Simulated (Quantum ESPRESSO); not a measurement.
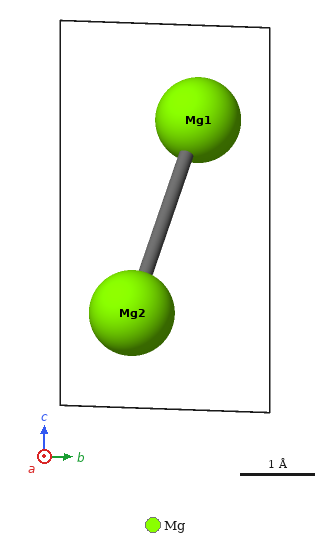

Fig. 1: The structure as given in the input (ball-and-stick view of the cell of the calculation, set on other vectors, along the a axis; atoms are numbered from 1 in the order of the input). An atom can appear more than once, as a periodic image. Near neighbours in the periodic cell (some may lie outside the picture): Mg has 12 Mg at 3.12 to 3.36 Å.

Run report: Mg, geometry relaxation (part 1 of 3)

Mg (P-1, 2 atoms in the cell), computed with Kohn-Sham DFT of a periodic cell, PBE with rVV10, GBRV 1.5 PBEsol, no spin polarisation (Quantum ESPRESSO 7.5).

The structure derives from an entry of the Crystallography Open Database.

Input:
```
&CONTROL
  calculation = 'relax'
  prefix = 'pwscf'
  outdir = './tmp'
  pseudo_dir = './pseudo'
  tprnfor = .true.
  disk_io = 'low'
  nstep = 40
  forc_conv_thr = 0.0004
  etot_conv_thr = 1d-05
/
&SYSTEM
  ibrav = 0
  A = 3.32623391
  nat = 2
  ntyp = 1
  ecutwfc = 45
  ecutrho = 360
  nbnd = 16
  input_dft = 'sla+pw+pbx+pbc+vv10'
  occupations = 'smearing'
  smearing = 'mp'
  degauss = 0.00734986
/
&ELECTRONS
  conv_thr = 4d-10
  electron_maxstep = 120
  mixing_beta = 0.5
/
&IONS
  ion_dynamics = 'bfgs'
/
ATOMIC_SPECIES
Mg    24.3050 mg_pbesol_v1.4.uspp.F.UPF
CELL_PARAMETERS alat
   0.9996698939   -0.0054494724    0.0251079305
  -0.5045543264    0.8257780945   -0.0056757584
   0.0407633298    0.0128944660    1.5796297471
ATOMIC_POSITIONS alat
Mg     0.0028807556    0.5587034076    0.3936773819
Mg     0.5329981418    0.2745196805    1.2053845373
K_POINTS automatic
5 6 3 0 0 0
```

Run as:
```bash
OMP_NUM_THREADS=1 pw.x -in pw.in > pw.out
```

What the program printed:
```
This program is part of the open-source Quantum ESPRESSO suite
     for quantum simulation of materials; please cite
         "P. Giannozzi et al., J. Phys.:Condens. Matter 21 395502 (2009);
         "P. Giannozzi et al., J. Phys.:Condens. Matter 29 465901 (2017);
         "P. Giannozzi et al., J. Chem. Phys. 152 154105 (2020);
          URL
     in publications or presentations arising from this work. More details at

     IMPORTANT: XC functional enforced from input :
     Exchange-correlation= SLA+PW+PBX+PBC+VV10
                           (   1   4   3   4  26   0   0)
     Any further DFT definition will be discarded
     Please, verify this is what you really want

     Message from routine setup:
     using ibrav=0 with symmetry is DISCOURAGED, use correct ibrav instead

     G-vector sticks info
     --------------------
     sticks:   dense  smooth     PW     G-vecs:    dense   smooth      PW
     Sum         929     461    147                37159    13127    2307

     Using Slab Decomposition

     bravais-lattice index     =            0
     lattice parameter (alat)  =       6.2857  a.u.
     unit-cell volume          =     322.5292 (a.u.)^3
     number of atoms/cell      =            2
     number of atomic types    =            1
     number of electrons       =        20.00
     number of Kohn-Sham states=           16
     kinetic-energy cutoff     =      45.0000  Ry
     charge density cutoff     =     360.0000  Ry
     scf convergence threshold =      4.0E-10
     mixing beta               =       0.5000
     number of iterations used =            8  plain     mixing
     energy convergence thresh.=      1.0E-05
     force convergence thresh. =      4.0E-04
     Exchange-correlation= SLA+PW+PBX+PBC+VV10
                           (   1   4   3   4  26   0   0)
     nstep                     =           40

     celldm(1)=   6.285671  celldm(2)=   0.000000  celldm(3)=   0.000000
     celldm(4)=   0.000000  celldm(5)=   0.000000  celldm(6)=   0.000000

     crystal axes: (cart. coord. in units of alat)
               a(1) = (   0.999670  -0.005449   0.025108 )
               a(2) = (  -0.504554   0.825778  -0.005676 )
               a(3) = (   0.040763   0.012894   1.579630 )

     reciprocal axes: (cart. coord. in units 2 pi/alat)
               b(1) = (  1.004451  0.613512 -0.030929 )
               b(2) = (  0.006877  1.215112 -0.010096 )
               b(3) = ( -0.015941 -0.005386  0.633515 )

     PseudoPot. # 1 for Mg read from file:
     mg_pbesol_v1.4.uspp.F.UPF
     Pseudo is Ultrasoft, Zval = 10.0
     Generated by new atomic code, or converted to UPF format
     Using radial grid of  821 points,  7 beta functions with:
                l(1) =   0
                l(2) =   0
                l(3) =   0
                l(4) =   1
                l(5) =   1
                l(6) =   2
                l(7) =   2
     Q(r) pseudized with  8 coefficients,  rinner =    1.200   1.200   1.200
                                                       1.200   1.200

     atomic species   valence    mass     pseudopotential
     Mg               10.00    24.30500     Mg( 1.00)

      2 Sym. Ops., with inversion, found

   Cartesian axes

     site n.     atom                  positions (alat units)
         1        Mg     tau(   1) = (   0.0028808   0.5587034   0.3936774  )
         2        Mg     tau(   2) = (   0.5329981   0.2745197   1.2053845  )

     number of k points=    46  Methfessel-Paxton smearing, width (Ry)=  0.0073
                       cart. coord. in units 2pi/alat
        k(    1) = (   0.0000000   0.0000000   0.0000000), wk =   0.0222222
        k(    2) = (  -0.0053136  -0.0017952   0.2111717), wk =   0.0444444
        k(    3) = (   0.0011462   0.2025186  -0.0016827), wk =   0.0444444
        k(    4) = (  -0.0041674   0.2007234   0.2094890), wk =   0.0444444
        k(    5) = (   0.0064599   0.2043139  -0.2128544), wk =   0.0444444
        k(    6) = (   0.0022925   0.4050373  -0.0033655), wk =   0.0444444
        k(    7) = (  -0.0030211   0.4032421   0.2078062), wk =   0.0444444
        k(    8) = (   0.0076061   0.4068325  -0.2145372), wk =   0.0444444
        k(    9) = (  -0.0034387  -0.6075559   0.0050482), wk =   0.0222222
        k(   10) = (  -0.0087524  -0.6093512   0.2162199), wk =   0.0444444
        k(   11) = (   0.2008903   0.1227024  -0.0061857), wk =   0.0444444
        k(   12) = (   0.1955767   0.1209072   0.2049860), wk =   0.0444444
        k(   13) = (   0.2062039   0.1244976  -0.2173574), wk =   0.0444444
        k(   14) = (   0.2020365   0.3252210  -0.0078684), wk =   0.0444444
        k(   15) = (   0.1967229   0.3234258   0.2033032), wk =   0.0444444
        k(   16) = (   0.2073502   0.3270163  -0.2190401), wk =   0.0444444
        k(   17) = (   0.2031828   0.5277397  -0.0095512), wk =   0.0444444
        k(   18) = (   0.1978692   0.5259445   0.2016205), wk =   0.0444444
        k(   19) = (   0.2084964   0.5295349  -0.2207229), wk =   0.0444444
        k(   20) = (   0.1974515  -0.4848535  -0.0011375), wk =   0.0444444
        k(   21) = (   0.1921379  -0.4866487   0.2100342), wk =   0.0444444
        k(   22) = (   0.2027652  -0.4830583  -0.2123092), wk =   0.0444444
        k(   23) = (   0.1985978  -0.2823349  -0.0028202), wk =   0.0444444
        k(   24) = (   0.1932842  -0.2841301   0.2083514), wk =   0.0444444
        k(   25) = (   0.2039114  -0.2805397  -0.2139919), wk =   0.0444444
        k(   26) = (   0.1997440  -0.0798162  -0.0045030), wk =   0.0444444
        k(   27) = (   0.1944304  -0.0816115   0.2066687), wk =   0.0444444
        k(   28) = (   0.2050577  -0.0780210  -0.2156747), wk =   0.0444444
        k(   29) = (   0.4017806   0.2454048  -0.0123714), wk =   0.0444444
        k(   30) = (   0.3964670   0.2436096   0.1988003), wk =   0.0444444
        k(   31) = (   0.4070942   0.2472000  -0.2235431), wk =   0.0444444
        k(   32) = (   0.4029268   0.4479234  -0.0140542), wk =   0.0444444
        k(   33) = (   0.3976132   0.4461282   0.1971175), wk =   0.0444444
        k(   34) = (   0.4082404   0.4497187  -0.2252259), wk =   0.0444444
        k(   35) = (   0.4040731   0.6504421  -0.0157369), wk =   0.0444444
        k(   36) = (   0.3987595   0.6486469   0.1954348), wk =   0.0444444
        k(   37) = (   0.4093867   0.6522373  -0.2269086), wk =   0.0444444
        k(   38) = (   0.3983418  -0.3621511  -0.0073232), wk =   0.0444444
        k(   39) = (   0.3930282  -0.3639463   0.2038485), wk =   0.0444444
        k(   40) = (   0.4036555  -0.3603559  -0.2184949), wk =   0.0444444
        k(   41) = (   0.3994881  -0.1596325  -0.0090060), wk =   0.0444444
        k(   42) = (   0.3941745  -0.1614277   0.2021657), wk =   0.0444444
        k(   43) = (   0.4048017  -0.1578373  -0.2201777), wk =   0.0444444
        k(   44) = (   0.4006343   0.0428862  -0.0106887), wk =   0.0444444
        k(   45) = (   0.3953207   0.0410909   0.2004830), wk =   0.0444444
        k(   46) = (   0.4059480   0.0446814  -0.2218604), wk =   0.0444444

     Dense  grid:    37159 G-vectors     FFT dimensions: (  40,  40,  60)

     Smooth grid:    13127 G-vectors     FFT dimensions: (  27,  25,  45)

     Initial potential from superposition of free atoms

     starting charge      19.3995, renormalised to      20.0000

Carrying out rVV10 run using the following parameters:
Nqs =      20    Nr_points =    1024   r_max =   100.000
b_value =  6.30000    beta =  0.00901
     q_mesh =  0.00010000  0.00030000  0.00058939  0.00100810
               0.00161396  0.00249058  0.00375900  0.00559430
               0.00824984  0.01209221  0.01765183  0.02569619
               0.03733578  0.05417739  0.07854596  0.11380545
               0.16482331  0.23864234  0.34545298  0.50000000

Gradients computed in Reciprocal space

     Starting wfcs are   10 randomized atomic wfcs +    6 random wfcs

     Self-consistent Calculation

     iteration #  1     ecut=    45.00 Ry     beta= 0.50
     Davidson diagonalization with overlap
     ethr =  1.00E-02,  avg # of iterations =  6.6

     total energy              =    -250.62921854 Ry
     estimated scf accuracy    <       0.27689925 Ry

     iteration #  2     ecut=    45.00 Ry     beta= 0.50
     Davidson diagonalization with overlap
     ethr =  1.38E-03,  avg # of iterations =  2.0

     total energy              =    -250.65033172 Ry
     estimated scf accuracy    <       0.01963741 Ry

     iteration #  3     ecut=    45.00 Ry     beta= 0.50
     Davidson diagonalization with overlap
     ethr =  9.82E-05,  avg # of iterations =  2.5

     total energy              =    -250.65188557 Ry
     estimated scf accuracy    <       0.00149929 Ry

     iteration #  4     ecut=    45.00 Ry     beta= 0.50
     Davidson diagonalization with overlap
     ethr =  7.50E-06,  avg # of iterations =  3.6

     total energy              =    -250.65197161 Ry
     estimated scf accuracy    <       0.00000160 Ry

     iteration #  5     ecut=    45.00 Ry     beta= 0.50
     Davidson diagonalization with overlap
     ethr =  8.01E-09,  avg # of iterations =  2.3

     total energy              =    -250.65197292 Ry
     estimated scf accuracy    <       0.00000037 Ry

     iteration #  6     ecut=    45.00 Ry     beta= 0.50
     Davidson diagonalization with overlap
     ethr =  1.84E-09,  avg # of iterations =  1.4

     total energy              =    -250.65197298 Ry
     estimated scf accuracy    <       0.00000002 Ry

     iteration #  7     ecut=    45.00 Ry     beta= 0.50
     Davidson diagonalization with overlap
     ethr =  9.89E-11,  avg # of iterations =  2.0

     total energy              =    -250.65197299 Ry
     estimated scf accuracy    <          9.7E-10 Ry

     iteration #  8     ecut=    45.00 Ry     beta= 0.50
     Davidson diagonalization with overlap
     ethr =  4.83E-12,  avg # of iterations =  2.0

     End of self-consistent calculation

          k = 0.0000 0.0000 0.0000 (  1659 PWs)   bands (ev):

   -70.8151 -70.8125 -37.7952 -37.7699 -37.7671 -37.7670 -37.7660 -37.7620
    -1.6907   3.4634   3.8561  15.2283  15.3041  15.9510  16.2161  17.0239

          k =-0.0053-0.0018 0.2112 (  1651 PWs)   bands (ev):

   -70.8145 -70.8132 -37.7882 -37.7738 -37.7692 -37.7674 -37.7655 -37.7633
    -1.0837   0.7190   7.6588  12.5791  15.6477  15.6989  16.5567  16.7394

          k = 0.0011 0.2025-0.0017 (  1658 PWs)   bands (ev):

   -70.8145 -70.8122 -37.7927 -37.7729 -37.7716 -37.7690 -37.7673 -37.7666
    -1.1320   3.9681   4.4020  11.6838  12.9119  13.8799  16.1182  16.9067

          k =-0.0042 0.2007 0.2095 (  1646 PWs)   bands (ev):

   -70.8140 -70.8127 -37.7877 -37.7761 -37.7716 -37.7698 -37.7685 -37.7664
    -0.5482   1.3007   8.0747  12.2466  12.9397  13.3030  13.6672  14.8549

          k = 0.0065 0.2043-0.2129 (  1653 PWs)   bands (ev):

   -70.8139 -70.8128 -37.7869 -37.7761 -37.7707 -37.7704 -37.7686 -37.7674
    -0.5094   1.2248   8.2070  12.0455  12.9726  13.4050  13.6949  14.8733

          k = 0.0023 0.4050-0.0034 (  1643 PWs)   bands (ev):

   -70.8131 -70.8118 -37.7868 -37.7836 -37.7792 -37.7756 -37.7707 -37.7699
     0.5229   5.4831   5.7934   7.2999  11.4643  11.4915  11.8203  13.5327

          k =-0.0030 0.4032 0.2078 (  1635 PWs)   bands (ev):

   -70.8129 -70.8120 -37.7887 -37.7846 -37.7775 -37.7737 -37.7714 -37.7698
     1.0769   2.9428   7.5430   8.9821   9.7299  11.9383  12.9418  13.4350

          k = 0.0076 0.4068-0.2145 (  1645 PWs)   bands (ev):

   -70.8127 -70.8122 -37.7883 -37.7846 -37.7760 -37.7736 -37.7724 -37.7709
     1.1528   2.7957   7.4009   9.2739   9.9582  11.9701  12.9178  13.4352

          k =-0.0034-0.6076 0.0050 (  1628 PWs)   bands (ev):

   -70.8122 -70.8118 -37.7891 -37.7854 -37.7815 -37.7759 -37.7753 -37.7712
     3.1784   3.2373   7.9091   8.1939   8.5525   8.8999  11.0351  12.4929

          k =-0.0088-0.6094 0.2162 (  1621 PWs)   bands (ev):

   -70.8121 -70.8119 -37.7919 -37.7895 -37.7775 -37.7745 -37.7727 -37.7723
     3.6897   3.8156   5.5002   5.7431  11.3046  11.7984  12.0119  12.9981

          k = 0.2009 0.1227-0.0062 (  1653 PWs)   bands (ev):

   -70.8144 -70.8122 -37.7921 -37.7752 -37.7717 -37.7704 -37.7682 -37.7648
    -0.9363   4.0786   4.6584   9.9391  13.0704  13.8776  14.5031  16.0928

          k = 0.1956 0.1209 0.2050 (  1649 PWs)   bands (ev):

   -70.8140 -70.8126 -37.7893 -37.7760 -37.7724 -37.7702 -37.7688 -37.7657
    -0.4038   1.5891   8.0618  10.6991  11.5284  13.4583  13.9928  15.1395

          k = 0.2062 0.1245-0.2174 (  1646 PWs)   bands (ev):

   -70.8137 -70.8129 -37.7854 -37.7783 -37.7740 -37.7702 -37.7686 -37.7659
    -0.2649   1.3177   8.5074  10.2879  12.4333  12.8961  13.7858  15.4097

          k = 0.2020 0.3252-0.0079 (  1645 PWs)   bands (ev):

   -70.8134 -70.8119 -37.7875 -37.7811 -37.7800 -37.7732 -37.7708 -37.7690
     0.2906   5.1818   5.7789   7.9825   9.3046  12.1289  13.5857  14.1302

          k = 0.1967 0.3234 0.2033 (  1640 PWs)   bands (ev):

   -70.8132 -70.8121 -37.7893 -37.7828 -37.7762 -37.7739 -37.7712 -37.7681
     0.7968   2.8151   8.4946   9.0544   9.3893  10.4164  11.4995  15.0784

          k = 0.2074 0.3270-0.2190 (  1645 PWs)   bands (ev):

   -70.8129 -70.8123 -37.7866 -37.7838 -37.7772 -37.7724 -37.7713 -37.7703
     0.9715   2.4754   8.0771   9.3295  10.0235  10.9736  11.6147  14.2529

          k = 0.2032 0.5277-0.0096 (  1632 PWs)   bands (ev):

   -70.8123 -70.8118 -37.7865 -37.7831 -37.7823 -37.7771 -37.7749 -37.7738
     2.5733   4.9883   6.6831   7.3668   8.4830   9.8325  10.8005  11.4642

          k = 0.1979 0.5259 0.2016 (  1635 PWs)   bands (ev):

   -70.8123 -70.8118 -37.7898 -37.7870 -37.7810 -37.7761 -37.7736 -37.7704
     3.0440   4.8965   5.8426   7.1553   7.9698   8.6993  11.5916  14.2810

          k = 0.2085 0.5295-0.2207 (  1638 PWs)   bands (ev):

   -70.8122 -70.8119 -37.7888 -37.7886 -37.7790 -37.7761 -37.7733 -37.7721
     3.2473   4.5763   5.7475   7.0137   7.6498   9.6171  12.4013  14.2705

          k = 0.1975-0.4849-0.0011 (  1634 PWs)   bands (ev):

   -70.8125 -70.8118 -37.7862 -37.7842 -37.7811 -37.7771 -37.7733 -37.7730
     1.9765   5.7129   6.6979   6.8920   7.9707  10.4870  11.5074  11.7031

          k = 0.1921-0.4866 0.2100 (  1636 PWs)   bands (ev):

   -70.8123 -70.8120 -37.7895 -37.7865 -37.7792 -37.7758 -37.7725 -37.7715
     2.5460   4.2733   6.3766   7.5519   8.5980   8.8285  11.4301  14.5459

          k = 0.2028-0.4831-0.2123 (  1637 PWs)   bands (ev):

   -70.8124 -70.8119 -37.7883 -37.7880 -37.7782 -37.7769 -37.7732 -37.7703
     2.5675   4.2340   6.6142   7.1795   8.0797   9.6236  11.5444  15.1356

          k = 0.1986-0.2823-0.0028 (  1647 PWs)   bands (ev):

   -70.8137 -70.8120 -37.7893 -37.7806 -37.7783 -37.7714 -37.7693 -37.7668
    -0.0775   4.9347   5.3832   8.1165  10.2671  12.4723  13.7723  14.8095

          k = 0.1933-0.2841 0.2084 (  1646 PWs)   bands (ev):

   -70.8133 -70.8124 -37.7888 -37.7814 -37.7754 -37.7721 -37.7700 -37.7679
     0.4885   2.3481   8.5228   9.1332   9.8140  11.0244  12.7484  14.5485

          k = 0.2039-0.2805-0.2140 (  1650 PWs)   bands (ev):

   -70.8133 -70.8124 -37.7864 -37.7831 -37.7775 -37.7715 -37.7697 -37.7674
     0.5491   2.2299   8.2501   9.3106  10.3489  11.4660  12.1792  14.2875

          k = 0.1997-0.0798-0.0045 (  1653 PWs)   bands (ev):

   -70.8146 -70.8123 -37.7928 -37.7752 -37.7718 -37.7687 -37.7676 -37.7634
    -1.0606   3.9975   4.5087  10.1888  12.8065  14.6177  15.1221  16.3650

          k = 0.1944-0.0816 0.2067 (  1652 PWs)   bands (ev):

   -70.8141 -70.8127 -37.7891 -37.7757 -37.7723 -37.7702 -37.7672 -37.7648
    -0.5078   1.4307   8.0220  10.8783  11.9297  13.1868  14.0803  14.8078

          k = 0.2051-0.0780-0.2157 (  1638 PWs)   bands (ev):

   -70.8139 -70.8129 -37.7858 -37.7785 -37.7738 -37.7695 -37.7671 -37.7647
    -0.4076   1.2347   8.3645  10.5561  12.4613  12.8741  13.7117  15.6282

          k = 0.4018 0.2454-0.0124 (  1647 PWs)   bands (ev):

   -70.8131 -70.8119 -37.7867 -37.7851 -37.7823 -37.7736 -37.7721 -37.7670
     1.2896   4.8259   6.0506   7.1079   9.3795  10.5365  12.1179  13.4945

          k = 0.3965 0.2436 0.1988 (  1643 PWs)   bands (ev):

   -70.8130 -70.8119 -37.7915 -37.7864 -37.7775 -37.7722 -37.7710 -37.7682
     1.7416   3.8532   5.7546   6.8070   9.9519  12.6325  13.2202  14.0735

          k = 0.4071 0.2472-0.2235 (  1650 PWs)   bands (ev):

   -70.8128 -70.8122 -37.7899 -37.7867 -37.7771 -37.7727 -37.7721 -37.7682
     2.0104   3.3449   5.3189   7.6008  10.9046  12.4254  12.8133  13.9419

          k = 0.4029 0.4479-0.0141 (  1646 PWs)   bands (ev):

   -70.8126 -70.8118 -37.7869 -37.7833 -37.7821 -37.7769 -37.7742 -37.7707
     3.1339   3.4789   7.5378   7.7421   8.3131   8.8584  10.0563  12.8944

          k = 0.3976 0.4461 0.1971 (  1641 PWs)   bands (ev):

   -70.8125 -70.8119 -37.7903 -37.7873 -37.7775 -37.7761 -37.7737 -37.7693
     3.5472   4.1896   5.4716   5.8197   8.6530  10.3867  11.9906  13.5320

          k = 0.4082 0.4497-0.2252 (  1635 PWs)   bands (ev):
```

Time and hardware: the Quantum ESPRESSO run behind this (2 atoms in its input) took 1.8 min (wall time) on one thread of AMD EPYC 9R14 (Zen 4). The host was shared with other jobs, which can slow a run.
